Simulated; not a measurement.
## C6H14O: molecular dynamics (part 1 of 3)

- system: C6H14O, SMILES CC(C)C(C)(C)O
- method: RKS PBE-d4/6-31G*

The geometry comes from this level: PBE0-D4/def2-TZVP. Figures and captions count atoms from 1; the log counts them from 0 in places.

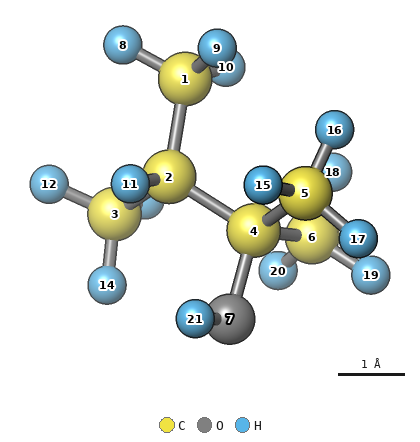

The starting structure (ball-and-stick view, seen at a tilt; atoms are numbered from 1 in the order of the input).

The input
```yaml
crystal:
  periodic: [false, false, false]
  atoms:
    - {symbol: C, position_ang: [0.208300, -1.633910, -0.811687]}
    - {symbol: C, position_ang: [0.769191, -0.378000, -0.158034]}
    - {symbol: C, position_ang: [1.565060, 0.435010, -1.169576]}
    - {symbol: C, position_ang: [-0.291077, 0.472928, 0.575896]}
    - {symbol: C, position_ang: [-1.042096, -0.357299, 1.609153]}
    - {symbol: C, position_ang: [-1.271298, 1.142354, -0.370003]}
    - {symbol: O, position_ang: [0.366745, 1.550066, 1.243918]}
    - {symbol: H, position_ang: [1.010132, -2.192154, -1.301167]}
    - {symbol: H, position_ang: [-0.266446, -2.304000, -0.093267]}
    - {symbol: H, position_ang: [-0.527410, -1.384979, -1.581611]}
    - {symbol: H, position_ang: [1.465624, -0.703012, 0.630135]}
    - {symbol: H, position_ang: [2.441377, -0.125843, -1.503607]}
    - {symbol: H, position_ang: [0.965610, 0.657668, -2.056505]}
    - {symbol: H, position_ang: [1.903110, 1.379485, -0.741458]}
    - {symbol: H, position_ang: [-0.344446, -0.887707, 2.266184]}
    - {symbol: H, position_ang: [-1.694670, -1.098633, 1.145153]}
    - {symbol: H, position_ang: [-1.657495, 0.302805, 2.223260]}
    - {symbol: H, position_ang: [-1.811963, 0.405599, -0.966260]}
    - {symbol: H, position_ang: [-1.998337, 1.718294, 0.205504]}
    - {symbol: H, position_ang: [-0.755064, 1.829004, -1.041472]}
    - {symbol: H, position_ang: [0.965153, 1.172322, 1.895431]}
basis:
  gaussian: {orbitals: "6-31G*"}
hamiltonian: {xc: {name: PBE}, dispersion: d4}
md: {timestep: 1 fs, n_steps: 30, ensemble: nvt_nose_hoover, temperature: 300, initial_velocities: maxwell_boltzmann, seed: 675}
```

Command:
```bash
dft run in.yaml --threads 2 --pin off --events-out ev --progress --plain --max-ram 32768MiB --backend cpu
```

Output
```
Functional definition: PBE
  name "PBE"
  cite "Perdew, Burke & Ernzerhof, Phys. Rev. Lett. 77, 3865 (1996) doi:10.1103/PhysRevLett.77.3865"
  parent pbe
  parameter kappa = 0.804
  parameter beta = 0.06672455060314922
  exchange = pbe_x(kappa = kappa, mu = beta*pi^2/3)
  correlation = pbe_c(beta = beta)
1761 factors; their error is unknown
mean field evaluation 1: about -8469.0248 eV, gradient 8.7e1 eV
mean field evaluation 2: about -8447.5507 eV, gradient 1.3e2 eV
mean field evaluation 4: about -8486.2109 eV, gradient 6.9e0 eV
mean field evaluation 8: about -8486.3071 eV, gradient 1.7e-1 eV
mean field evaluation 16: about -8486.1851 eV, gradient 4.9e-4 eV
mean field -8486.18510338 eV, -311.8615504064 hartree, gradient 1.2e-5 eV, S^2 0.000000; 0 other end points of the search recorded, 0 dependent functions left out
the calculation of the forces begins
reference -8486.18512993 eV, -311.8615513821 hartree; 29, 29 occupied and 104, 104 virtual orbitals, 1761 factors
md step     0: t =     0.00 fs  T =   300.0 K  F+E_penalty+E_count = -8486.67320662 eV  E_kin = 0.736782 eV  conserved = -8485.93642463 eV  (29 SCF iters)
these checks for a lower state are left out or cut short: starts, cluster_reference, orbital_swaps, neighbouring_geometries, increment
1761 factors; their error is unknown
mean field -8486.08707293 eV, -311.8579478538 hartree, gradient 1.2e-5 eV, S^2 0.000000; 0 other end points of the search recorded, 0 dependent functions left out
the calculation of the forces begins
reference -8486.08709938 eV, -311.8579488259 hartree; 29, 29 occupied and 104, 104 virtual orbitals, 1761 factors
md step     1: t =     1.00 fs  T =   263.4 K  F+E_penalty+E_count = -8486.57533533 eV  E_kin = 0.646813 eV  conserved = -8485.92852407 eV  (30 SCF iters, 3 dispersion substeps)
[... from here on the SCF iterations and repeated set-up lines of each step are left out, up to the last step ...]
md step     2: t =     2.00 fs  T =   176.5 K  F+E_penalty+E_count = -8486.34525259 eV  E_kin = 0.433498 eV  conserved = -8485.91177251 eV  (30 SCF iters, 3 dispersion substeps)
md step     3: t =     3.00 fs  T =   127.0 K  F+E_penalty+E_count = -8486.22128230 eV  E_kin = 0.311829 eV  conserved = -8485.90951117 eV  (30 SCF iters, 3 dispersion substeps)
md step     4: t =     4.00 fs  T =   133.4 K  F+E_penalty+E_count = -8486.24571842 eV  E_kin = 0.327731 eV  conserved = -8485.91811559 eV  (31 SCF iters, 3 dispersion substeps)
md step     5: t =     5.00 fs  T =   149.8 K  F+E_penalty+E_count = -8486.29213478 eV  E_kin = 0.367832 eV  conserved = -8485.92454733 eV  (30 SCF iters, 3 dispersion substeps)
md step     6: t =     6.00 fs  T =   135.4 K  F+E_penalty+E_count = -8486.25620707 eV  E_kin = 0.332489 eV  conserved = -8485.92411394 eV  (30 SCF iters, 3 dispersion substeps)
md step     7: t =     7.00 fs  T =    96.0 K  F+E_penalty+E_count = -8486.15015090 eV  E_kin = 0.235802 eV  conserved = -8485.91489950 eV  (30 SCF iters, 3 dispersion substeps)
md step     8: t =     8.00 fs  T =    84.0 K  F+E_penalty+E_count = -8486.11363272 eV  E_kin = 0.206205 eV  conserved = -8485.90812786 eV  (30 SCF iters, 3 dispersion substeps)
md step     9: t =     9.00 fs  T =   134.6 K  F+E_penalty+E_count = -8486.24421903 eV  E_kin = 0.330645 eV  conserved = -8485.91449702 eV  (30 SCF iters, 3 dispersion substeps)
md step    10: t =    10.00 fs  T =   212.5 K  F+E_penalty+E_count = -8486.44749573 eV  E_kin = 0.521983 eV  conserved = -8485.92683372 eV  (30 SCF iters, 3 dispersion substeps)
md step    11: t =    11.00 fs  T =   248.2 K  F+E_penalty+E_count = -8486.53942453 eV  E_kin = 0.609642 eV  conserved = -8485.93166475 eV  (30 SCF iters, 3 dispersion substeps)
md step    12: t =    12.00 fs  T =   216.9 K  F+E_penalty+E_count = -8486.45247249 eV  E_kin = 0.532759 eV  conserved = -8485.92218534 eV  (30 SCF iters, 3 dispersion substeps)
md step    13: t =    13.00 fs  T =   169.6 K  F+E_penalty+E_count = -8486.32490223 eV  E_kin = 0.416586 eV  conserved = -8485.91130504 eV  (30 SCF iters, 3 dispersion substeps)
md step    14: t =    14.00 fs  T =   161.7 K  F+E_penalty+E_count = -8486.30928807 eV  E_kin = 0.397105 eV  conserved = -8485.91565053 eV  (30 SCF iters, 3 dispersion substeps)
md step    15: t =    15.00 fs  T =   175.5 K  F+E_penalty+E_count = -8486.35107530 eV  E_kin = 0.431022 eV  conserved = -8485.92404570 eV  (30 SCF iters, 3 dispersion substeps)
md step    16: t =    16.00 fs  T =   169.1 K  F+E_penalty+E_count = -8486.33244303 eV  E_kin = 0.415185 eV  conserved = -8485.92182355 eV  (31 SCF iters, 3 dispersion substeps)
md step    17: t =    17.00 fs  T =   146.3 K  F+E_penalty+E_count = -8486.27228338 eV  E_kin = 0.359349 eV  conserved = -8485.91805966 eV  (30 SCF iters, 3 dispersion substeps)
md step    18: t =    18.00 fs  T =   126.6 K  F+E_penalty+E_count = -8486.22328592 eV  E_kin = 0.310965 eV  conserved = -8485.91796474 eV  (30 SCF iters, 3 dispersion substeps)
md step    19: t =    19.00 fs  T =   119.3 K  F+E_penalty+E_count = -8486.20064543 eV  E_kin = 0.292886 eV  conserved = -8485.91390603 eV  (50 SCF iters, 3 dispersion substeps)
md step    20: t =    20.00 fs  T =   142.7 K  F+E_penalty+E_count = -8486.25752826 eV  E_kin = 0.350441 eV  conserved = -8485.91380936 eV  (30 SCF iters, 3 dispersion substeps)
md step    21: t =    21.00 fs  T =   192.0 K  F+E_penalty+E_count = -8486.38714984 eV  E_kin = 0.471505 eV  conserved = -8485.92314707 eV  (31 SCF iters, 3 dispersion substeps)
md step    22: t =    22.00 fs  T =   218.8 K  F+E_penalty+E_count = -8486.45807936 eV  E_kin = 0.537392 eV  conserved = -8485.92918424 eV  (30 SCF iters, 3 dispersion substeps)
md step    23: t =    23.00 fs  T =   193.3 K  F+E_penalty+E_count = -8486.38797698 eV  E_kin = 0.474805 eV  conserved = -8485.92269752 eV  (30 SCF iters, 3 dispersion substeps)
md step    24: t =    24.00 fs  T =   148.2 K  F+E_penalty+E_count = -8486.26808729 eV  E_kin = 0.363863 eV  conserved = -8485.91463277 eV  (30 SCF iters, 3 dispersion substeps)
md step    25: t =    25.00 fs  T =   127.6 K  F+E_penalty+E_count = -8486.21698170 eV  E_kin = 0.313298 eV  conserved = -8485.91484092 eV  (30 SCF iters, 3 dispersion substeps)
md step    26: t =    26.00 fs  T =   136.1 K  F+E_penalty+E_count = -8486.24084040 eV  E_kin = 0.334336 eV  conserved = -8485.91841654 eV  (30 SCF iters, 3 dispersion substeps)
md step    27: t =    27.00 fs  T =   149.5 K  F+E_penalty+E_count = -8486.27760562 eV  E_kin = 0.367143 eV  conserved = -8485.92323225 eV  (30 SCF iters, 3 dispersion substeps)
md step    28: t =    28.00 fs  T =   139.8 K  F+E_penalty+E_count = -8486.25193920 eV  E_kin = 0.343280 eV  conserved = -8485.92233418 eV  (30 SCF iters, 3 dispersion substeps)
md step    29: t =    29.00 fs  T =   111.5 K  F+E_penalty+E_count = -8486.17449910 eV  E_kin = 0.273891 eV  conserved = -8485.91510430 eV  (30 SCF iters, 3 dispersion substeps)
these checks for a lower state are left out or cut short: starts, cluster_reference, orbital_swaps, neighbouring_geometries, increment
1761 factors; their error is unknown
mean field evaluation 256: about -8485.6750 eV, gradient 1.5e-5 eV
mean field -8485.67495010 eV, -311.8428026189 hartree, gradient 1.5e-5 eV, S^2 0.000000; 0 other end points of the search recorded, 0 dependent functions left out
the calculation of the forces begins
reference -8485.67497680 eV, -311.8428036002 hartree; 29, 29 occupied and 104, 104 virtual orbitals, 1761 factors
1761 factors; their error is unknown
mean field -8485.67495010 eV, -311.8428026189 hartree, gradient 1.5e-5 eV, S^2 0.000000; 1 other end points of the search recorded, 0 dependent functions left out
the calculation of the forces begins
reference -8485.67497680 eV, -311.8428036002 hartree; 29, 29 occupied and 104, 104 virtual orbitals, 1761 factors
md step    30: t =    30.00 fs  T =   105.7 K  F+E_penalty+E_count = -8486.15340175 eV  E_kin = 0.259596 eV  conserved = -8485.90904741 eV  (49 SCF iters, 3 dispersion substeps)
```

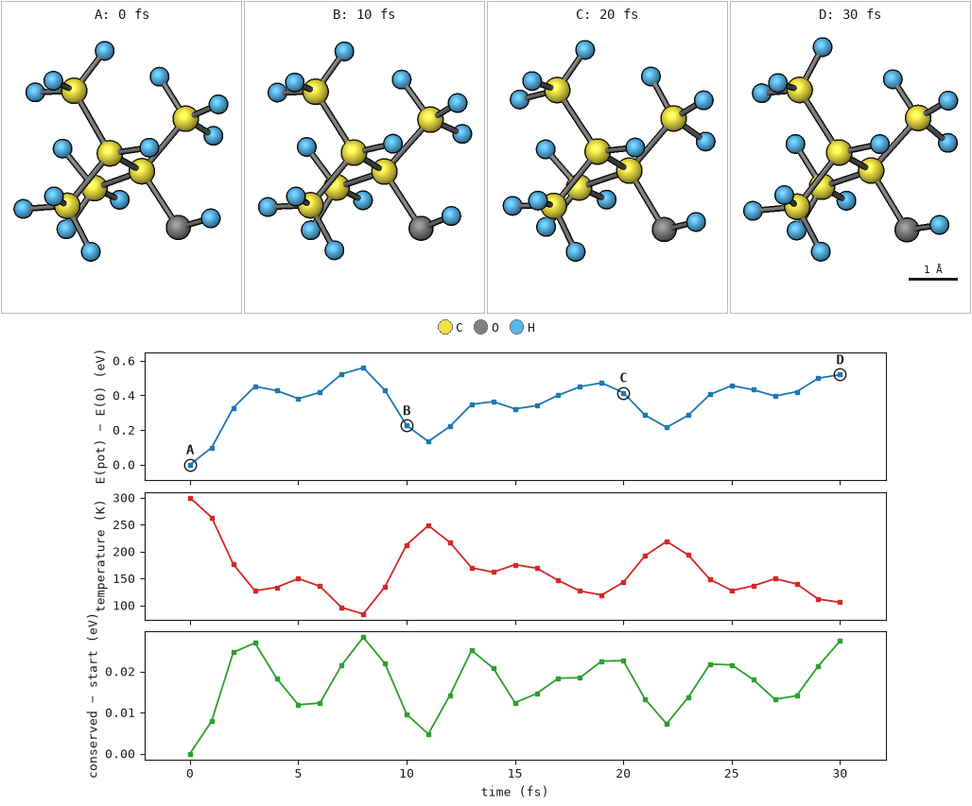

Frames of the molecular dynamics (ball-and-stick, seen at a tilt) above the curves, on which the letters mark them. The trajectory kept here has 31 frames over 30 fs. The temperature starts at 300 K, ranges from 84 to 300 K and averages 150 K over the second half. The potential energy ends 0.520 eV above its first value. The conserved quantity stays within 0.028 eV. After an unweighted best fit of the last frame on the first, the root-mean-square displacement is 0.12 Å, and H16 has moved furthest (0.24 Å).

```
Total energy: -8486.15342845 eV, -311.8603863741 hartree
Atom 0 at     0.213324    -1.658972    -0.886249 Å, force    -0.649212     1.798740    -0.685919 eV/Å
Atom 1 at     0.786833    -0.402731    -0.152219 Å, force    -1.173670    -0.149300    -0.240017 eV/Å
Atom 2 at     1.587060     0.449290    -1.149616 Å, force     1.599450    -2.052169     0.277597 eV/Å
Atom 3 at    -0.290683     0.457187     0.584110 Å, force    -0.262567     0.169504     0.738232 eV/Å
Atom 4 at    -1.057918    -0.363712     1.684128 Å, force    -1.366211     2.041240    -1.025510 eV/Å
Atom 5 at    -1.290803     1.116787    -0.395735 Å, force    -0.488548     1.716309     1.879074 eV/Å
Atom 6 at     0.368070     1.600555     1.237163 Å, force     0.998467    -0.770913     0.749969 eV/Å
Atom 7 at     1.023472    -2.153260    -1.396883 Å, force     0.521591    -0.443827    -0.545399 eV/Å
Atom 8 at    -0.322497    -2.385984    -0.320671 Å, force    -0.286691    -0.779615     1.327024 eV/Å
Atom 9 at    -0.571601    -1.351837    -1.632764 Å, force     0.748431     0.036274     0.058358 eV/Å
Atom 10 at     1.420062    -0.765872     0.670714 Å, force     0.482939    -0.052894     0.042563 eV/Å
Atom 11 at     2.500783    -0.177665    -1.478275 Å, force    -0.870159     1.039561     0.409933 eV/Å
Atom 12 at     1.053459     0.670253    -2.049260 Å, force    -0.829715     0.090538    -0.936135 eV/Å
Atom 13 at     1.875611     1.389171    -0.714378 Å, force     0.503808     0.653636     0.443427 eV/Å
Atom 14 at    -0.402065    -0.950819     2.288532 Å, force     0.669882    -0.823329     0.624773 eV/Å
Atom 15 at    -1.899390    -0.958907     1.246889 Å, force     0.603747    -0.040120     0.219614 eV/Å
Atom 16 at    -1.550259     0.429669     2.325059 Å, force     0.376313    -0.721314    -0.289180 eV/Å
Atom 17 at    -1.854819     0.326405    -0.876825 Å, force    -0.095176    -0.132394    -0.894393 eV/Å
Atom 18 at    -2.100591     1.775264     0.164879 Å, force     1.494226    -1.171770    -0.655187 eV/Å
Atom 19 at    -0.717167     1.847247    -1.017384 Å, force    -0.545719    -0.668731    -0.244438 eV/Å
Atom 20 at     1.103169     1.265624     1.874600 Å, force    -1.431184     0.260574    -1.254386 eV/Å
Dipole moment:     0.074039    -0.277400     0.054275 e Å
```

Trajectory as extended XYZ (Å, eV, eV/Å), 23 of the 31 frames kept, from step=0 to step=30
```
21
Properties=species:S:1:pos:R:3:forces:R:3 step=0 time_fs=0.0 energy=-8486.67321 temperature=300.0
C     0.2083   -1.6339   -0.8117    0.0400  -0.0188   0.0066
C     0.7692   -0.3780   -0.1580   -0.0296  -0.0152  -0.0741
C     1.5651    0.4350   -1.1696    0.0419  -0.0143   0.0000
C    -0.2911    0.4729    0.5759    0.0260  -0.1771   0.0139
C    -1.0421   -0.3573    1.6092   -0.0367  -0.0115   0.0062
C    -1.2713    1.1424   -0.3700   -0.0209   0.0339   0.0012
O     0.3667    1.5501    1.2439   -0.3071   0.9693  -0.3536
H     1.0101   -2.1922   -1.3012    0.2618  -0.2137  -0.1792
H    -0.2664   -2.3040   -0.0933   -0.1709  -0.2438   0.2375
H    -0.5274   -1.3850   -1.5816   -0.2547   0.0718  -0.2638
H     1.4656   -0.7030    0.6301    0.2409  -0.1194   0.2701
H     2.4414   -0.1258   -1.5036    0.3041  -0.1794  -0.1320
H     0.9656    0.6577   -2.0565   -0.1911   0.0873  -0.3097
H     1.9031    1.3795   -0.7415    0.0953   0.3264   0.1688
H    -0.3444   -0.8877    2.2662    0.2218  -0.1926   0.2347
H    -1.6947   -1.0986    1.1452   -0.2399  -0.2827  -0.1253
H    -1.6575    0.3028    2.2233   -0.2127   0.2127   0.2224
H    -1.8120    0.4056   -0.9663   -0.1876  -0.2409  -0.2095
H    -1.9983    1.7183    0.2055   -0.2555   0.2081   0.1763
H    -0.7551    1.8290   -1.0415    0.1599   0.2431  -0.2390
H     0.9652    1.1723    1.8954    0.5150  -0.4433   0.5485
21
Properties=species:S:1:pos:R:3:forces:R:3 step=1 time_fs=1.0 energy=-8486.57533 temperature=263.4
C     0.2096   -1.6268   -0.8162    0.1798  -1.0387   0.4408
C     0.7785   -0.3813   -0.1591   -0.3214  -0.0796   0.4444
C     1.5639    0.4300   -1.1671   -0.7129   1.1553  -0.1741
C    -0.2929    0.4754    0.5716    0.1653  -0.3635   0.3845
C    -1.0455   -0.3521    1.6138    0.8878  -0.5676   0.0351
C    -1.2722    1.1418   -0.3701    0.5184  -1.0250  -0.5766
O     0.3639    1.5507    1.2422    0.6431   0.4849   0.6159
H     1.0325   -2.1922   -1.3032   -0.2450   0.0286   0.0040
H    -0.2869   -2.3208   -0.0950    0.3034   0.2549  -0.1819
H    -0.5399   -1.3973   -1.5692   -0.2799   0.2247  -0.5150
H     1.4686   -0.7265    0.6497   -0.0195   0.1119  -0.1398
H     2.4156   -0.1236   -1.4975    1.0649  -0.5459  -0.4044
H     0.9562    0.6649   -2.0759    0.1628  -0.1130   0.3467
H     1.8933    1.3959   -0.7317   -0.0117  -0.2219  -0.0790
H    -0.3173   -0.9006    2.2688   -0.3878   0.1709  -0.2304
H    -1.6965   -1.0769    1.1331   -0.3106  -0.4992  -0.1164
H    -1.6587    0.2848    2.2320   -0.3809   0.5379   0.4678
H    -1.8290    0.3863   -0.9474    0.0964   0.0906  -0.2083
H    -1.9764    1.7027    0.1786   -1.1894   0.9258   1.0130
H    -0.7465    1.8362   -1.0090    0.2543   0.3336  -0.6651
H     0.9855    1.1557    1.9099   -0.4173   0.1352  -0.4612
```

Cost: the run behind this (21 atoms in its input) took 90 s of wall time on 2 threads of AMD EPYC 7R13. The host was shared with other jobs. The program was a development build.
